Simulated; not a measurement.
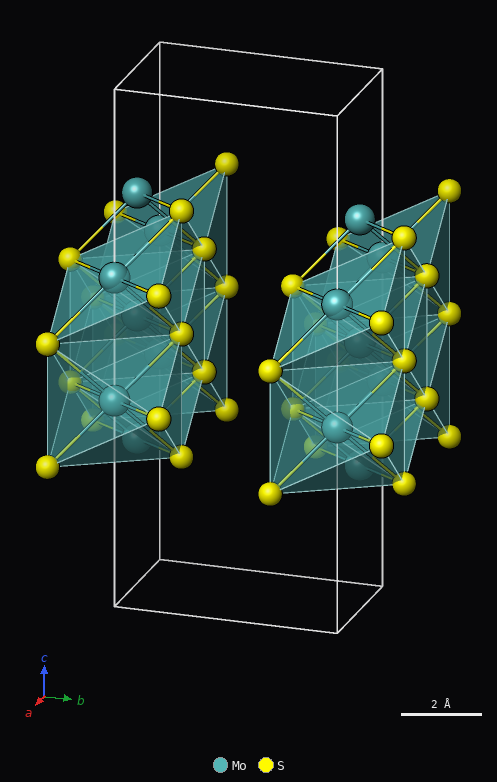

The starting structure (polyhedral view of the cell of the calculation, with the vacuum cut short, seen slightly off an axis; polyhedra are completed across the faces of the cell). An atom can appear more than once, as a periodic image.

## Run report: Mo$_{5}$S$_{9}$, geometry relaxation (part 1 of 3)

The run: geometry relaxation of Mo$_{5}$S$_{9}$ (slab, 14 atoms in the cell). Method and program: DFT PBE, scalar-relativistic, plane waves, PAW, spin-polarised.

The structure derives from an entry of the Crystallography Open Database. The input holds or restrains some coordinates. Forces given for the steps count only the free coordinates. It belongs to a series of runs on one base structure; here: S vacancy, atoms relaxed. Figures and captions count atoms from 1; the log counts them from 0 in places.

Input file
```yaml
crystal:
  lattice:
    - [5.49233569, 0.0, 0.0]
    - [1.83077856, 6.115, 0.0]
    - [0.0, 0.0, 24.3420031409]
  atoms:
    - { symbol: Mo, position: [0.5, 0.0, 0.3697312809], spin: 1.0 }
    - { symbol: S, position: [0.75, 0.25, 0.3697312809] }
    - { symbol: S, position: [0.25, 0.75, 0.3697312809] }
    - { symbol: Mo, position: [0.0, 0.0, 0.4348656404], spin: 1.0 }
    - { symbol: S, position: [0.25, 0.25, 0.4348656404] }
    - { symbol: S, position: [0.75, 0.75, 0.4348656404] }
    - { symbol: Mo, position: [0.5, 0.0, 0.5], spin: 1.0 }
    - { symbol: S, position: [0.75, 0.25, 0.5] }
    - { symbol: S, position: [0.25, 0.75, 0.5] }
    - { symbol: Mo, position: [0.0, 0.0, 0.5651343596], spin: 1.5 }
    - { symbol: S, position: [0.25, 0.25, 0.5651343596] }
    - { symbol: S, position: [0.75, 0.75, 0.5651343596], spin: 0.5 }
    - { symbol: Mo, position: [0.5, 0.0, 0.6302687191], spin: 1.5 }
    - { symbol: S, position: [0.75, 0.25, 0.6302687191] }
basis:
  ecutwfc: 420.0
  fft_grid_basis: typed
kpoints:
  mp_grid: { grid: [5, 4, 1] }
hamiltonian:
  xc: pbe
  pseudopotentials: { kind: paw }
scf:
  occupations: { method: gaussian, width: 0.05 }
output:
  forces: true
  eigenvalues: true
  populations: true
efield:
  axis: 3
  dipole_correction: true
  ramp_width: 0.04
magnetization:
  spin_polarized: true
relax:
  adjacent_minimum: "off"
  f_tol: 0.04
  max_steps: 40
  constraints: [{ sites: [0, 1, 2, 3, 4, 5] }]
```

Run as:
```bash
dft run input.yaml --threads 4 --pin off --max-ram 8847MiB --backend cpu --events-out ev --progress --plain --runs-dir out
```

The program's output
```
Engine: dft, x86_64-unknown-linux-gnu
Pseudopotentials: kind: paw
Pseudopotential: Mo, paw, valence charge 14, recommended cutoff 420 eV (normal), Mo.paw
Pseudopotential: S, paw, valence charge 6, recommended cutoff 420 eV (normal), S.paw
Functional definition: PBE
  parameter kappa = 0.804
  parameter beta = 0.06672455060314922
  exchange = pbe_x(kappa = kappa, mu = beta*pi^2/3)
  correlation = pbe_c(beta = beta)
Crystal: 14 atoms, lattice volume = 817.542 Å³
Basis set: ecut = 420 eV, 15943 PW (Γ), exchange–correlation on 80×90×360 points (8 copies of the dense FFT grid, shifted against one another)
Bands: 80, of which v1, the nominal top of the filled ones, is band 62 counted from 1 (61 counted from 0)
Symmetry: 1 space group operations
k-points: 11 of 20 (time reversal used)
Non-local potential: Mo, projectors of the file, l = 0: 3, l = 1: 2, l = 2: 2, l = 3: 1
Non-local potential: S, projectors of the file, l = 0: 2, l = 1: 2, l = 2: 2
PAW form: soft (Blöchl's): semilocal exchange-correlation on the pseudo side does not see the compensation charge
PAW one-centre angular grid: Mo, 590 points (default); XC on 64 Gauss nodes
PAW one-centre angular grid: S, 110 points (default); XC on 64 Gauss nodes
Initial density: superposition of atomic densities (neutral atoms: chi_scale 0, normalization atom)
Starting moments: Σ|m| = 6.5 μB on 6 of 14 sites
Initial wavefunctions: pseudopotential atomic-orbital guess
Functional: x = pbe(κ = 0.804, μ = 0.2195149727645171), c = pbe(β = 0.06672455060314922)
SCF iter   1: F=—  HF=-32906.178098 eV  |F-HF|=—  |Δ(HF+E_count)|=         —  Δρ=2.62e-2 (↑2.62e-2 ↓1.97e-2)  dr2=3.62e1  dr2_m=3.69e-1  M=3.488 μB ∫|m|=3.931 μB  β_m=0.65  ethr=3.10e-3  p=-0.000 e·Å  D=-1.32e-9 V/Å  ΔV_dip=0.00 eV  dr2_dipole=1.97e0  V_vac-E_F(+/−)=5.63/5.63 eV  ⟨swp⟩=11.2  Hψ=9365  notcnv=0
Mixer restart at iter 1: flushing history
efield: sawtooth ramp at fractional position 0.9800 (placed from the atoms, in the widest stretch of the axis that holds none; the zero of the levels goes with the place), width 0.0400; the density the first Hamiltonian is built on has a dipole p = -0.000 e·Å; the dipole correction subtracts the counter field D = -1.32e-9 V/Å, which shifts the + side's vacuum level by +0.00 eV against the − side's; the planar-averaged density in the ramp window peaks in size at 6.1e-7 e/Å³
preconditioner: auto → LDOS  [metal: Δε(μ)=0.005 eV  Ē_g=7.774 eV  σ=0.050 eV  W_gap=0.06  n_scr=102 (ndim 8)  ℏωp=11.9 eV  f_vac=0.603  D(μ)=13.59/eV (n_scr^D=70)]
spin=Collinear: LDOS preconditioning applied to the charge; magnetization (m = ρ↑ − ρ↓) channel mixes plain (no charge-response kernel on spin).
SCF iter   2: F=—  HF=-32901.890947 eV  |F-HF|=—  |Δ(HF+E_count)|=    4.29e0  Δρ=1.55e-2 (↑1.55e-2 ↓1.27e-2)  dr2=1.51e1  dr2_m=8.96e-2  M=3.062 μB ∫|m|=3.581 μB  β_m=0.49  ethr=3.10e-3  p=0.038 e·Å  D=8.38e-3 V/Å  ΔV_dip=-0.20 eV  dr2_dipole=1.12e0  V_vac-E_F(+/−)=5.12/5.32 eV  ⟨swp⟩=4.0  Hψ=3761  notcnv=0  defer=190
density mixer auto → msr1: a metal under ldos (density of states about μ 1.13 of a free-electron gas's, 102 screened modes)
SCF iter   3: F=—  HF=-32900.379452 eV  |F-HF|=—  |Δ(HF+E_count)|=    1.51e0  Δρ=3.93e-3 (↑3.93e-3 ↓3.67e-3)  dr2=4.69e-1  dr2_m=2.15e-2  M=2.224 μB ∫|m|=2.853 μB  β_m=0.57  ethr=3.10e-3  p=0.133 e·Å  D=2.94e-2 V/Å  ΔV_dip=-0.72 eV  dr2_dipole=4.66e-2  V_vac-E_F(+/−)=4.10/4.81 eV  ⟨swp⟩=3.5  Hψ=3697  notcnv=0  defer=190
SCF iter   4: F=—  HF=-32900.595260 eV  |F-HF|=—  |Δ(HF+E_count)|=   2.16e-1  Δρ=1.86e-3 (↑1.86e-3 ↓1.68e-3)  dr2=3.31e-2  dr2_m=1.54e-2  M=1.869 μB ∫|m|=2.491 μB  β_m=0.72  ethr=3.79e-4  p=0.149 e·Å  D=3.29e-2 V/Å  ΔV_dip=-0.80 eV  dr2_dipole=5.44e-4  V_vac-E_F(+/−)=3.85/4.65 eV  ⟨swp⟩=2.9  Hψ=2695  notcnv=0  defer=201
SCF iter   5: F=—  HF=-32900.743872 eV  |F-HF|=—  |Δ(HF+E_count)|=         —  Δρ=2.67e-3 (↑2.47e-3 ↓2.67e-3)  dr2=7.72e-3  dr2_m=4.83e-2  M=1.173 μB ∫|m|=1.985 μB  β_m=0.72  ethr=2.67e-5  p=0.147 e·Å  D=3.25e-2 V/Å  ΔV_dip=-0.79 eV  dr2_dipole=6.64e-8  V_vac-E_F(+/−)=3.77/4.57 eV  ⟨swp⟩=2.0  Hψ=3191  notcnv=0  defer=201
SCF iter   6: F=—  HF=-32900.749944 eV  |F-HF|=—  |Δ(HF+E_count)|=   6.07e-3  Δρ=1.45e-3 (↑1.38e-3 ↓1.45e-3)  dr2=1.62e-3  dr2_m=1.47e-2  M=1.047 μB ∫|m|=2.014 μB  β_m=0.86  ethr=6.23e-6  p=0.144 e·Å  D=3.20e-2 V/Å  ΔV_dip=-0.78 eV  dr2_dipole=5.44e-5  V_vac-E_F(+/−)=3.76/4.53 eV  ⟨swp⟩=2.0  Hψ=3165  notcnv=0  defer=201
SCF iter   7: F=—  HF=-32900.757525 eV  |F-HF|=—  |Δ(HF+E_count)|=   7.58e-3  Δρ=5.05e-4 (↑5.05e-4 ↓4.79e-4)  dr2=3.53e-3  dr2_m=1.49e-3  M=0.905 μB ∫|m|=2.215 μB  β_m=0.85  ethr=1.31e-6  p=0.141 e·Å  D=3.12e-2 V/Å  ΔV_dip=-0.76 eV  dr2_dipole=1.46e-4  V_vac-E_F(+/−)=3.76/4.52 eV  ⟨swp⟩=3.0  Hψ=4158  notcnv=0  defer=201
SCF iter   8: F=—  HF=-32900.757657 eV  |F-HF|=—  |Δ(HF+E_count)|=   1.31e-4  Δρ=2.83e-4 (↑2.83e-4 ↓2.56e-4)  dr2=1.12e-3  dr2_m=4.33e-4  M=0.882 μB ∫|m|=2.286 μB  β_m=0.86  ethr=1.31e-6  p=0.139 e·Å  D=3.08e-2 V/Å  ΔV_dip=-0.75 eV  dr2_dipole=4.25e-5  V_vac-E_F(+/−)=3.77/4.52 eV  ⟨swp⟩=2.4  Hψ=3485  notcnv=0  defer=201
SCF iter   9: F=—  HF=-32900.757718 eV  |F-HF|=—  |Δ(HF+E_count)|=   6.17e-5  Δρ=1.09e-4 (↑9.93e-5 ↓1.09e-4)  dr2=2.45e-4  dr2_m=5.31e-5  M=0.871 μB ∫|m|=2.343 μB  β_m=0.79  ethr=9.03e-7  p=0.138 e·Å  D=3.05e-2 V/Å  ΔV_dip=-0.74 eV  dr2_dipole=1.25e-6  V_vac-E_F(+/−)=3.78/4.52 eV  ⟨swp⟩=2.1  Hψ=2992  notcnv=0  defer=201
SCF iter  10: F=—  HF=-32900.757693 eV  |F-HF|=—  |Δ(HF+E_count)|=   2.52e-5  Δρ=4.42e-5 (↑4.37e-5 ↓4.42e-5)  dr2=2.95e-5  dr2_m=1.14e-5  M=0.869 μB ∫|m|=2.358 μB  β_m=0.78  ethr=1.98e-7  p=0.137 e·Å  D=3.04e-2 V/Å  ΔV_dip=-0.74 eV  dr2_dipole=5.33e-7  V_vac-E_F(+/−)=3.78/4.52 eV  ⟨swp⟩=2.0  Hψ=2953  notcnv=0  defer=201
SCF iter  11: F=—  HF=-32900.757698 eV  |F-HF|=—  |Δ(HF+E_count)|=   5.23e-6  Δρ=2.24e-5 (↑2.24e-5 ↓2.19e-5)  dr2=3.41e-6  dr2_m=3.31e-6  M=0.870 μB ∫|m|=2.360 μB  β_m=0.89  ethr=2.38e-8  p=0.137 e·Å  D=3.04e-2 V/Å  ΔV_dip=-0.74 eV  dr2_dipole=1.13e-7  V_vac-E_F(+/−)=3.78/4.52 eV  ⟨swp⟩=2.3  Hψ=3268  notcnv=0  defer=201
SCF iter  12: F=-32900.757699 eV  HF=-32900.757701 eV  |F-HF|=1.92e-6  |Δ(HF+E_count)|=   3.14e-6  Δρ=8.13e-6 (↑7.62e-6 ↓8.13e-6)  dr2=2.67e-6  dr2_m=2.39e-7  M=0.871 μB ∫|m|=2.361 μB  ethr=2.75e-9  p=0.137 e·Å  D=3.04e-2 V/Å  ΔV_dip=-0.74 eV  dr2_dipole=1.38e-7  V_vac-E_F(+/−)=3.78/4.52 eV  ⟨swp⟩=12.1  Hψ=9102  notcnv=0
SCF 1 converged in 12 iterations: F = -32900.757699 eV  dr2 = 2.67e-6
  greatest PAW one-centre occupation: 0.998 electrons in one spin orbital (limit 2), on the Mo atom at site 12 (counted from 0), in its partial waves of l = 0
relax step   1: F+E_penalty+E_count = -32900.75769945 eV  Δ(F+E_penalty+E_count) = +0.000e0 eV  max|allowed force component| = 3.407e0 eV/Å  Δτ_max = 0.0000 Å  (12 SCF iters, dr2 threshold 4.00e-5 eV, accepted)
Initial density: handed on by an earlier stage of this run
Starting moments: Σ|m| = 6.5 μB on 6 of 14 sites; this step starts from the density that it was given
Initial wavefunctions: those handed on with the density
iter 1 solved again at ethr=3.75e-4 eV; its pass at ethr=3.10e-3 eV (dr2=4.65e-1 eV) is discarded
SCF iter   1: F=—  HF=-32901.654265 eV  |F-HF|=—  |Δ(HF+E_count)|=         —  Δρ=6.15e-3 (↑6.15e-3 ↓4.30e-3)  dr2=3.82e-1  dr2_m=1.40e-1  M=0.839 μB ∫|m|=1.937 μB  β_m=1.00  ethr=3.75e-4  p=0.137 e·Å  D=3.04e-2 V/Å  ΔV_dip=-0.74 eV  dr2_dipole=4.77e-2  V_vac-E_F(+/−)=3.74/4.48 eV  ⟨swp⟩=1.9  Hψ=5899  notcnv=0  defer=222
efield: sawtooth ramp at fractional position 0.9800 (handed on by an earlier solve), width 0.0400; the density the first Hamiltonian is built on has a dipole p = 0.137 e·Å; the dipole correction subtracts the counter field D = 3.04e-2 V/Å, which shifts the + side's vacuum level by -0.74 eV against the − side's; the planar-averaged density in the ramp window peaks in size at 3.6e-7 e/Å³
preconditioner: auto → LDOS  [metal: Δε(μ)=0.011 eV  Ē_g=7.122 eV  σ=0.050 eV  W_gap=0.13  n_scr=102 (ndim 8)  ℏωp=11.9 eV  f_vac=0.620  D(μ)=7.77/eV (n_scr^D=34)]
spin=Collinear: LDOS preconditioning applied to the charge; magnetization (m = ρ↑ − ρ↓) channel mixes plain (no charge-response kernel on spin).
SCF iter   2: F=—  HF=-32901.754627 eV  |F-HF|=—  |Δ(HF+E_count)|=   1.00e-1  Δρ=2.96e-3 (↑2.96e-3 ↓2.08e-3)  dr2=2.16e-1  dr2_m=1.60e-2  M=0.858 μB ∫|m|=1.711 μB  β_m=0.38  ethr=3.08e-4  p=0.133 e·Å  D=2.94e-2 V/Å  ΔV_dip=-0.72 eV  dr2_dipole=3.85e-2  V_vac-E_F(+/−)=3.77/4.48 eV  ⟨swp⟩=2.5  Hψ=2473  notcnv=0  defer=222
density mixer auto → msr1: a metal under ldos (density of states about μ 1.21 of a free-electron gas's, 102 screened modes)
SCF iter   3: F=—  HF=-32901.716227 eV  |F-HF|=—  |Δ(HF+E_count)|=   3.84e-2  Δρ=1.60e-3 (↑1.47e-3 ↓1.60e-3)  dr2=5.17e-2  dr2_m=1.08e-2  M=0.895 μB ∫|m|=1.638 μB  β_m=0.65  ethr=1.74e-4  p=0.130 e·Å  D=2.88e-2 V/Å  ΔV_dip=-0.70 eV  dr2_dipole=1.05e-2  V_vac-E_F(+/−)=3.80/4.50 eV  ⟨swp⟩=2.4  Hψ=1995  notcnv=0  defer=222
SCF iter   4: F=—  HF=-32901.713150 eV  |F-HF|=—  |Δ(HF+E_count)|=   3.08e-3  Δρ=4.97e-4 (↑4.64e-4 ↓4.97e-4)  dr2=1.00e-3  dr2_m=1.55e-3  M=0.961 μB ∫|m|=1.770 μB  β_m=0.83  ethr=4.17e-5  p=0.125 e·Å  D=2.76e-2 V/Å  ΔV_dip=-0.67 eV  dr2_dipole=5.27e-5  V_vac-E_F(+/−)=3.87/4.54 eV  ⟨swp⟩=2.1  Hψ=2736  notcnv=0  defer=222
SCF iter   5: F=—  HF=-32901.714303 eV  |F-HF|=—  |Δ(HF+E_count)|=   1.15e-3  Δρ=2.39e-4 (↑2.08e-4 ↓2.39e-4)  dr2=1.58e-3  dr2_m=2.45e-4  M=0.987 μB ∫|m|=1.820 μB  β_m=0.77  ethr=8.08e-7  p=0.121 e·Å  D=2.68e-2 V/Å  ΔV_dip=-0.65 eV  dr2_dipole=1.47e-4  V_vac-E_F(+/−)=3.89/4.55 eV  ⟨swp⟩=2.9  Hψ=3278  notcnv=0  defer=222
SCF iter   6: F=—  HF=-32901.714124 eV  |F-HF|=—  |Δ(HF+E_count)|=   1.79e-4  Δρ=8.59e-5 (↑7.29e-5 ↓8.59e-5)  dr2=1.34e-4  dr2_m=2.98e-5  M=0.999 μB ∫|m|=1.843 μB  β_m=0.78  ethr=8.08e-7  p=0.119 e·Å  D=2.63e-2 V/Å  ΔV_dip=-0.64 eV  dr2_dipole=2.12e-5  V_vac-E_F(+/−)=3.91/4.55 eV  ⟨swp⟩=2.0  Hψ=2963  notcnv=0  defer=222
iter 7 did not close the SCF: its close was put off for a magnetic moment that had not settled (scf_convergence_deferred on its scf_iter line)
SCF iter   7: F=-32901.714125 eV  HF=-32901.714143 eV  |F-HF|=1.79e-5  |Δ(HF+E_count)|=   1.83e-5  Δρ=3.45e-5 (↑3.45e-5 ↓3.14e-5)  dr2=3.32e-5  dr2_m=4.17e-6  M=1.001 μB ∫|m|=1.851 μB  β_m=0.75  ethr=8.06e-8  p=0.118 e·Å  D=2.60e-2 V/Å  ΔV_dip=-0.63 eV  dr2_dipole=1.20e-7  V_vac-E_F(+/−)=3.91/4.55 eV  ⟨swp⟩=12.3  Hψ=10045  notcnv=0
iter 8 did not close the SCF: its close was put off for a magnetic moment that had not settled (scf_convergence_deferred on its scf_iter line)
SCF iter   8: F=-32901.714142 eV  HF=-32901.714146 eV  |F-HF|=3.86e-6  |Δ(HF+E_count)|=   3.27e-6  Δρ=1.36e-5 (↑1.36e-5 ↓1.25e-5)  dr2=6.43e-6  dr2_m=7.78e-7  M=1.004 μB ∫|m|=1.856 μB  β_m=0.74  ethr=2.68e-8  p=0.117 e·Å  D=2.60e-2 V/Å  ΔV_dip=-0.63 eV  dr2_dipole=9.41e-7  V_vac-E_F(+/−)=3.92/4.55 eV  ⟨swp⟩=5.0  Hψ=6761  notcnv=0
SCF iter   9: F=-32901.714148 eV  HF=-32901.714148 eV  |F-HF|=3.80e-7  |Δ(HF+E_count)|=   2.20e-6  Δρ=5.47e-6 (↑5.47e-6 ↓5.39e-6)  dr2=9.38e-7  dr2_m=1.29e-7  M=1.005 μB ∫|m|=1.858 μB  ethr=5.19e-9  p=0.117 e·Å  D=2.59e-2 V/Å  ΔV_dip=-0.63 eV  dr2_dipole=3.96e-8  V_vac-E_F(+/−)=3.92/4.55 eV  ⟨swp⟩=3.8  Hψ=5381  notcnv=0
the starting moments were not kept: 2 of 6 ended reversed and 2 kept their direction, counting a site from 0.1 of the cell's largest site moment. The largest reversed, site 9 (counted from 0, in the order of the report's site_moments_mub), started with +1.5 μB and closes at -8.7e-2 μB in its sphere.
SCF 2 converged in 9 iterations: F = -32901.714148 eV  dr2 = 9.38e-7
  greatest PAW one-centre occupation: 0.999 electrons in one spin orbital (limit 2), on the Mo atom at site 12 (counted from 0), in its partial waves of l = 0
relax step   2: F+E_penalty+E_count = -32901.71414760 eV  Δ(F+E_penalty+E_count) = -9.564e-1 eV  max|allowed force component| = 1.285e0 eV/Å  Δτ_max = 0.1947 Å  (9 SCF iters, dr2 threshold 1.00e-4 eV, accepted)
[... from here on the SCF iterations and repeated set-up lines of each step are left out, up to the last step ...]
SCF 3 converged in 8 iterations: F = -32902.166727 eV  dr2 = 1.78e-6
relax step   3: F+E_penalty+E_count = -32902.16672651 eV  Δ(F+E_penalty+E_count) = -4.526e-1 eV  max|allowed force component| = 1.102e0 eV/Å  Δτ_max = 0.1950 Å  (8 SCF iters, dr2 threshold 1.00e-4 eV, accepted)
SCF 4 converged in 8 iterations: F = -32902.441033 eV  dr2 = 3.32e-6
relax step   4: F+E_penalty+E_count = -32902.44103305 eV  Δ(F+E_penalty+E_count) = -2.743e-1 eV  max|allowed force component| = 1.157e0 eV/Å  Δτ_max = 0.1942 Å  (8 SCF iters, dr2 threshold 1.00e-4 eV, accepted)
SCF 5 converged in 7 iterations: F = -32902.621798 eV  dr2 = 5.16e-6
relax step   5: F+E_penalty+E_count = -32902.62179793 eV  Δ(F+E_penalty+E_count) = -1.808e-1 eV  max|allowed force component| = 4.599e-1 eV/Å  Δτ_max = 0.1983 Å  (7 SCF iters, dr2 threshold 1.00e-4 eV, accepted)
SCF 6 converged in 7 iterations: F = -32902.702942 eV  dr2 = 1.59e-6
```

Time and hardware: a run of the PBE relaxation behind this (14 atoms in its input) took 6.3 min of wall time on 4 threads of Intel Xeon Platinum 8488C (Sapphire Rapids), with a peak memory of 2.3 GiB. The host was shared with other jobs. The program was a development build.
